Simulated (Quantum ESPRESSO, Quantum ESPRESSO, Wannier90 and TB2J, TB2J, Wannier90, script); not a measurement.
## TB2J couplings of HfCo against self-consistent energies

How well do couplings taken about one state of HfCo predict the energy of another order?

Method: PBE, plane waves, collinear spins, in Quantum ESPRESSO, Wannier90 and TB2J.

### Step 1. The structure

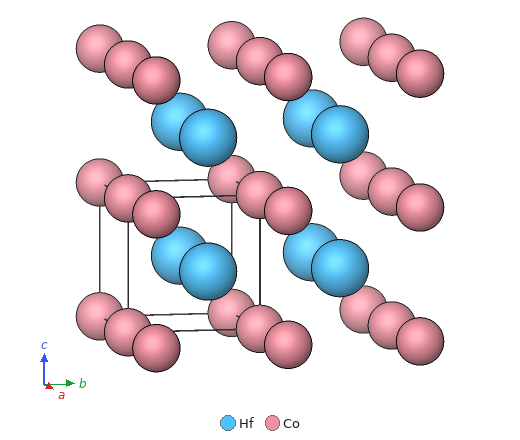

The starting structure, seen slightly off an axis (hafnium blue, cobalt pink). 2×2×2 cells are drawn. Some periodic images of atoms are drawn too.

The cell is taken from the Crystallography Open Database. 

### Step 2. Self-consistent run

Isotropic couplings come from the two spin channels of a collinear state, so this run has no spin–orbit coupling. It also sets the energy scale for the windows.

Starting order: parallel moments.

The input, scf.in:

```
&control
  calculation = 'scf', prefix = 'w', outdir = './tmp', pseudo_dir = './pseudo'
/
&system
  ibrav = 0, nat = 2, ntyp = 2
  ecutwfc = 82
  occupations = 'smearing', smearing = 'fd', degauss = 0.003675
  nbnd = 29
  nspin = 2
  starting_magnetization(2) = 0.176
/
&electrons
  conv_thr = 1e-09, mixing_beta = 0.1, mixing_mode = 'TF', electron_maxstep = 100
/
CELL_PARAMETERS angstrom
 3.16400000 0.00000000 0.00000000
 0.00000000 3.16400000 0.00000000
 0.00000000 0.00000000 3.16400000
ATOMIC_SPECIES
 Hf 1.0 Hf.upf
 Co 1.0 Co.upf
ATOMIC_POSITIONS crystal
 Hf 0.50000000 0.50000000 0.50000000
 Co 0.00000000 0.00000000 0.00000000
K_POINTS automatic
 7 7 7 0 0 0
```

Command:

```console
> OMP_NUM_THREADS=1 mpirun -n 4 pw.x -nk 4 -in scf.in > scf.out
```

Numbers of over 12 decimals in the logs are rounded to 6 here.

The log of the run:

```text
[excerpt: banner, timings and solver notes left out]
Program PWSCF v.7.5 starts
     bravais-lattice index     =            0
     lattice parameter (alat)  =       5.9791  a.u.
     unit-cell volume          =     213.7500 (a.u.)^3
     number of atoms/cell      =            2
     number of atomic types    =            2
     number of electrons       =        29.00
     number of Kohn-Sham states=           29
     kinetic-energy cutoff     =      82.0000  Ry
     charge density cutoff     =     328.0000  Ry
     scf convergence threshold =      1.0E-09
     mixing beta               =       0.1000
     number of iterations used =            8  TF        mixing
     Exchange-correlation= PBE
                           (   1   4   3   4   0   0   0)
     celldm(1)=   5.979093  celldm(2)=   0.000000  celldm(3)=   0.000000
     celldm(4)=   0.000000  celldm(5)=   0.000000  celldm(6)=   0.000000
     crystal axes: (cart. coord. in units of alat)
               a(1) = (   1.000000   0.000000   0.000000 )
               a(2) = (   0.000000   1.000000   0.000000 )
               a(3) = (   0.000000   0.000000   1.000000 )
     reciprocal axes: (cart. coord. in units 2 pi/alat)
               b(1) = (  1.000000  0.000000  0.000000 )
               b(2) = (  0.000000  1.000000  0.000000 )
               b(3) = (  0.000000  0.000000  1.000000 )
     PseudoPot. # 1 for Hf read from file:
     ./pseudo/Hf.upf
     Pseudo is Norm-conserving + core correction, Zval = 12.0
     Generated using ONCVPSP code by D. R. Hamann
     PseudoPot. # 2 for Co read from file:
     ./pseudo/Co.upf
     Pseudo is Norm-conserving + core correction, Zval = 17.0
     Generated using ONCVPSP code by D. R. Hamann
     atomic species   valence    mass     pseudopotential
     Hf               12.00     1.00000     Hf( 1.00)
     Co               17.00     1.00000     Co( 1.00)
     Starting magnetic structure
     atomic species   magnetization
     Hf              0.000
     Co              0.176
     48 Sym. Ops., with inversion, found
   Cartesian axes
     site n.     atom                  positions (alat units)
         1        Hf     tau(   1) = (   0.5000000   0.5000000   0.5000000  )
         2        Co     tau(   2) = (   0.0000000   0.0000000   0.0000000  )
     number of k points=    20  Fermi-Dirac smearing, width (Ry)=  0.0037
[... cut ...]
          k = 0.2857 0.2857 0.2857 (  2683 PWs)   bands (ev):
   -77.5246 -44.8448 -40.7691 -40.7691 -40.7684 -13.5885 -13.5749 -13.5749
    12.8591  14.6972  14.9836  14.9836  15.2057  15.2057  18.0085  18.0085
    19.9449  19.9449  20.0032  26.4897  27.3755  27.3755  29.6918  32.2216
    32.2216  37.6021  37.6021  37.7744  37.9635
          k = 0.2857 0.2857 0.4286 (  2686 PWs)   bands (ev):
   -77.5244 -44.8375 -40.7726 -40.7689 -40.7687 -13.7245 -13.5644 -13.5605
    13.5239  14.3523  14.8237  15.1499  15.1811  15.5003  17.3313  17.7237
    19.7771  20.8339  21.8376  25.1382  25.8032  28.9144  29.2364  30.7985
    32.3140  35.7184  38.3021  38.8812  39.8228
          k = 0.2857 0.4286 0.4286 (  2666 PWs)   bands (ev):
   -77.5241 -44.8301 -40.7725 -40.7722 -40.7682 -13.7067 -13.7050 -13.5470
    13.6143  14.4883  14.7835  14.8545  15.5514  15.7455  17.1934  17.3484
    20.3437  22.2966  22.5966  24.3330  25.1190  26.9177  30.1890  31.2827
    31.3496  33.4201  40.0824  40.3372  41.3171
          k = 0.4286 0.4286 0.4286 (  2665 PWs)   bands (ev):
   -77.5239 -44.8230 -40.7721 -40.7719 -40.7719 -13.6908 -13.6896 -13.6896
    14.2876  14.6432  14.6432  15.1352  15.2431  15.2431  17.1255  17.1255
    22.5418  22.5646  22.5646  23.5670  26.1272  26.1272  28.8057  30.9949
    30.9949  31.7496  42.0813  42.0813  42.3978
     the Fermi energy is    17.1492 ev
!    total energy              =    -418.95656453 Ry
     estimated scf accuracy    <          8.3E-11 Ry
     smearing contrib. (-TS)   =      -0.00122936 Ry
     internal energy E=F+TS    =    -418.95533518 Ry
     The total energy is F=E-TS. E is the sum of the following terms:
     one-electron contribution =    -180.34131148 Ry
     hartree contribution      =     106.18377880 Ry
     xc contribution           =     -84.60121999 Ry
     ewald contribution        =    -260.19658251 Ry
     total magnetization       =     0.80 Bohr mag/cell
     absolute magnetization    =     1.07 Bohr mag/cell
     convergence has been achieved in  18 iterations
     XML data file, charge density, pseudopotentials, collected wavefunctions
     Called by init_run:
     Called by electrons:
     Called by c_bands:
     Called by *egterg:
     Called by h_psi:
                                        0.00s GPU  (     578 calls)
     General routines
     Parallel routines
=------------------------------------------------------------------------------=
   JOB DONE.
=------------------------------------------------------------------------------=
=------------------------------------------------------------------------------=
   JOB DONE.
=------------------------------------------------------------------------------=
```

It took 15 s on 4 MPI ranks of Arm Neoverse V2, shared host; 61 s of CPU time.

Read from the output:

| Item | Value |
| --- | --- |
| Fermi energy | 17.15 eV |
| magnetization | 0.8 μB |
| absolute magnetization | 1.07 μB |

Spin moment in the sphere by atom:

| atom | spin moment in the sphere (μB) |
| --- | --- |
| Hf1 | -0.050 |
| Co2 | 0.936 |

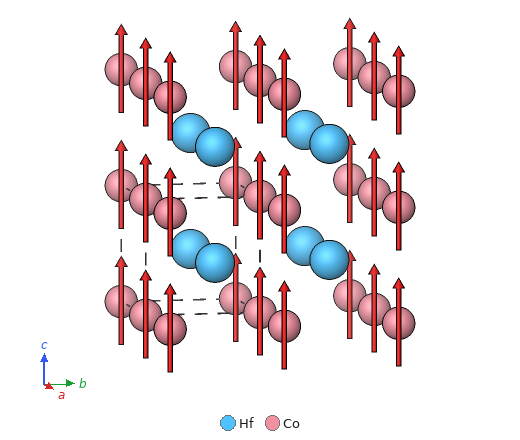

Spin moment in the sphere as arrows, the longest 0.936 μB. Up and down stand for the sign. Arrows give size and sign along the axis of quantisation, drawn up and down the page. 2×2×2 cells are drawn. Some periodic images of atoms are drawn too.

The run ends ferromagnetic, in the typed pattern.

### Step 3. States on the Wannier mesh

This interface needs every point of a uniform mesh, without symmetry, and many empty states for the outer window.

The input, nscf.in:

```
&control
  calculation = 'nscf', prefix = 'w', outdir = './tmp', pseudo_dir = './pseudo', verbosity = 'low'
/
&system
  ibrav = 0, nat = 2, ntyp = 2
  ecutwfc = 82
  occupations = 'smearing', smearing = 'fd', degauss = 0.003675
  nbnd = 46
  nspin = 2
  starting_magnetization(2) = 0.176
  nosym = .true., noinv = .true.
/
&electrons
  conv_thr = 1e-09, mixing_beta = 0.1, mixing_mode = 'TF', electron_maxstep = 100, diago_full_acc = .true.
/
CELL_PARAMETERS angstrom
 3.16400000 0.00000000 0.00000000
 0.00000000 3.16400000 0.00000000
 0.00000000 0.00000000 3.16400000
ATOMIC_SPECIES
 Hf 1.0 Hf.upf
 Co 1.0 Co.upf
ATOMIC_POSITIONS crystal
 Hf 0.50000000 0.50000000 0.50000000
 Co 0.00000000 0.00000000 0.00000000
K_POINTS crystal
64
 0.0000000000 0.0000000000 0.0000000000 0.01562500
 0.0000000000 0.0000000000 0.2500000000 0.01562500
 0.0000000000 0.0000000000 0.5000000000 0.01562500
 ... (the rest of the uniform mesh)
```

Command:

```console
> OMP_NUM_THREADS=1 mpirun -n 4 pw.x -nk 4 -in nscf.in > nscf.out
```

The log of the run:

```text
[excerpt: banner, timings and solver notes left out]
[banner, memory and clock lines left out]
     bravais-lattice index     =            0
     lattice parameter (alat)  =       5.9791  a.u.
     unit-cell volume          =     213.7500 (a.u.)^3
     number of atoms/cell      =            2
     number of atomic types    =            2
     number of electrons       =        29.00
     number of Kohn-Sham states=           46
     kinetic-energy cutoff     =      82.0000  Ry
     charge density cutoff     =     328.0000  Ry
[...]
new r_m :   0.3572 (alat units)  2.1359 (a.u.) for type    2
     The potential is recalculated from file :
     ./tmp/w.save/charge-density
     Starting wfcs are   20 randomized atomic wfcs +   26 random wfcs
     Band Structure Calculation
     End of band structure calculation
     Number of k-points >= 100: set verbosity='high' to print the bands.
     the Fermi energy is    17.1501 ev
     (compare with:    17.1492 eV, computed in scf)
     XML data file, pseudopotentials, collected wavefunctions
                                        0.00s GPU  (    1170 calls)
                                        0.00s GPU  (    1170 calls)
```

It took 35 s on 4 MPI ranks; 2.3 min of CPU time.

### Step 4. The interface to Wannier90, spin up

Overlaps and projections are written for Wannier90; the same call with spin_component = 'down' serves the other channel.

The input, pw2wan.in:

```
&inputpp
  outdir = './tmp', prefix = 'w', seedname = 'w_up'
  write_mmn = .true., write_amn = .true., spin_component = 'up'
/
```

Command:

```console
> OMP_NUM_THREADS=1 mpirun -n 4 pw2wannier90.x -in pw2wan.in > pw2wannier90_up.out
```

The log of the run:

```text
[excerpt: banner, timings and solver notes left out]
[banner, memory and clock lines left out]
     Reading nscf_save data
     ./tmp/w.save/
     IMPORTANT: XC functional enforced from input :
     Exchange-correlation= PBE
                           (   1   4   3   4   0   0   0)
     Any further DFT definition will be discarded
     Please, verify this is what you really want
     Reading collected, re-writing distributed wavefunctions
      Spin CASE ( up )
  Wannier mode is: standalone
  -----------------
  *** Reading nnkp
  -----------------
[...]
[... cut ...]
    0.000000    0.000000    0.000000  2  4  1    1.000000
    0.000000    0.000000    0.000000  2  5  1    1.000000
  Reading data about k-point neighbours
  All neighbours are found
  Opening pp-files
  *** Compute  A projections
  Number of local k points =      128
  AMN calculated
  ---------------
  *** Compute  M
  ---------------
  Number of local k points =      128
  MMN calculated
  *** Orbital terms are not computed
  *** SHC terms are not computed
  ----------------
  *** Write bands
  ----------------
  *** Plot info is not printed
  *** Parity info is not printed
  ------------
  *** Stop pp
  ------------
     Internal routines:
     Internal routines:
```

Elapsed: 9 s, on 4 MPI ranks.

### Step 5. Wannier90, spin up

The subspace is chosen for smoothness across the zone with the frozen states kept; with no localisation steps the functions are the projections of the trial orbitals on that subspace.

The input, w_up.win:

```
num_wann = 18
num_bands = 38
exclude_bands = 1-8
dis_win_max = 60.48
dis_froz_max = 20.15
dis_num_iter = 200
dis_conv_tol = 1e-7
dis_mix_ratio = 0.8
num_iter = 0
conv_tol = 1e-6
conv_window = 4
num_print_cycles = 50
guiding_centres = true
write_hr = true
write_xyz = true
begin projections
f=0.500000,0.500000,0.500000:s;p;d
f=0.000000,0.000000,0.000000:s;p;d
end projections
begin unit_cell_cart
ang
 3.16400000 0.00000000 0.00000000
 0.00000000 3.16400000 0.00000000
 0.00000000 0.00000000 3.16400000
end unit_cell_cart
begin atoms_frac
Hf 0.50000000 0.50000000 0.50000000
Co 0.00000000 0.00000000 0.00000000
end atoms_frac
mp_grid = 4 4 4
begin kpoints
 0.0000000000 0.0000000000 0.0000000000
 0.0000000000 0.0000000000 0.2500000000
 0.0000000000 0.0000000000 0.5000000000
 ... (the rest of the uniform mesh)
end kpoints
```

Command:

```console
> OMP_NUM_THREADS=1 mpirun -n 4 wannier90.x w_up > wannier90_up.out
```

The log of the run:

```text
[excerpt: banners, tables of k-points and intermediate centres left out]
                                    SYSTEM
                                    ------
                              Lattice Vectors (Ang)
                    a_1     3.164000   0.000000   0.000000
                    a_2     0.000000   3.164000   0.000000
                    a_3     0.000000   0.000000   3.164000
                   Unit Cell Volume:      31.67447  (Ang^3)
                        Reciprocal-Space Vectors (Ang^-1)
                    b_1     1.985836   0.000000   0.000000
[...]
 All done: wannier90 exiting
```

Numbers from this step:

- gauge-invariant spread: 14.05 Å²
- diagonal spread: 0 Å²
- off-diagonal spread: 10.70 Å²
- total spread: 24.75 Å²

Interpolated by postw90 (geninterp) along a path through the zone, the model misses the run's bands near the Fermi energy by 22 meV r.m.s. (97 meV at most).

### Step 6. Wannier90, spin down

w_dn.win is the same file as w_up.win; the overlaps are those of the other spin channel.

Command:

```console
> OMP_NUM_THREADS=1 mpirun -n 4 wannier90.x w_dn > wannier90_dn.out
```

The log of the run:

```text
[excerpt: banners, tables of k-points and intermediate centres left out]
                                    SYSTEM
                                    ------
                              Lattice Vectors (Ang)
                    a_1     3.164000   0.000000   0.000000
                    a_2     0.000000   3.164000   0.000000
                    a_3     0.000000   0.000000   3.164000
                   Unit Cell Volume:      31.67447  (Ang^3)
                        Reciprocal-Space Vectors (Ang^-1)
                    b_1     1.985836   0.000000   0.000000
[...]
 All done: wannier90 exiting
```

This step gave:

| Property | Result |
| --- | --- |
| gauge-invariant spread | 14.11 Å² |
| diagonal spread | 0 Å² |
| off-diagonal spread | 10.74 Å² |
| total spread | 24.85 Å² |

Interpolated by postw90 (geninterp) along a path through the zone, the model misses the run's bands near the Fermi energy by 15 meV r.m.s. (90 meV at most).

### Step 7. Couplings by TB2J, mesh 7×7×7

TB2J builds Green's functions from the two spin models and rotates the on-site exchange splitting of each magnetic atom.

Command:

```console
> OMP_NUM_THREADS=1 wann2J.py --posfile POSCAR --efermi 17.1492 --kmesh 7 7 7 --elements Co --prefix_up w_up --prefix_down w_dn --emin -9.5 --nz 60 --rcut 8 --np 1 --output_path TB2J_results > tb2j.out
```

The log of the run:

```text
TB2J version 0.9.22
Copyright (C) 2018-2026  TB2J group.
This software is distributed with the 2-Clause BSD License, without any warranty. For more details, see the LICENSE file delivered with this software.
Reading atomic structure from file ./POSCAR.
Reading Wannier90 hamiltonian: spin up.
Reading Wannier90 hamiltonian: spin down.
Starting to calculate exchange.
Using CPU for calculation.
starting to prepare eigenvalues and eigenvectors for 343 k-points...
Finished preparing eigenvalues and eigenvectors.
starting to prepare eigenvalues and eigenvectors for 343 k-points...
Finished preparing eigenvalues and eigenvectors.
A gap is found at -10.372614, set emin to it.
Green's function Calculation started.
All calculation finished. The results are in TB2J_results directory.
```

Hardware: 1 MPI rank.

The first shells (meV; mean, least and largest); the sums below use all pairs:

| pair | distance (Å) | pairs | mean | least | largest |
| --- | --- | --- | --- | --- | --- |
| Co-Co | 3.164 | 6 | 1.91 | 1.91 | 1.91 |
| Co-Co | 4.475 | 12 | 0.517 | 0.505 | 0.529 |
| Co-Co | 5.480 | 8 | 0.0754 | 0.0455 | 0.0853 |
| Co-Co | 6.328 | 6 | 0.0433 | 0.0433 | 0.0433 |
| Co-Co | 7.075 | 24 | 0.183 | 0.175 | 0.190 |

A run on the coarser mesh 5×5×5 gave 4.06 meV for the first shell, so the couplings aren't converged in the mesh.

[end of part 1 of 2]

[Logs and program files are shortened in this print: banners, set-up blocks, solver, clock and traceback lines can be left out without a mark of their own.]

[Logs are printed without paths, hosts, clocks, repeated set-up lines and the standing remarks that a program may print on its own settings, such as how far it seeks lower states.]

[Hosts, paths, dates, database ids (printed as entryN), source tags and the programs' standing remarks are cut or masked in the printed files.]

[Where a cell is said to come from a database of computed structures, the database is the Materials Project.]

[Lattice constants of own cells that a recipe calls measured were typed without a cited source.]
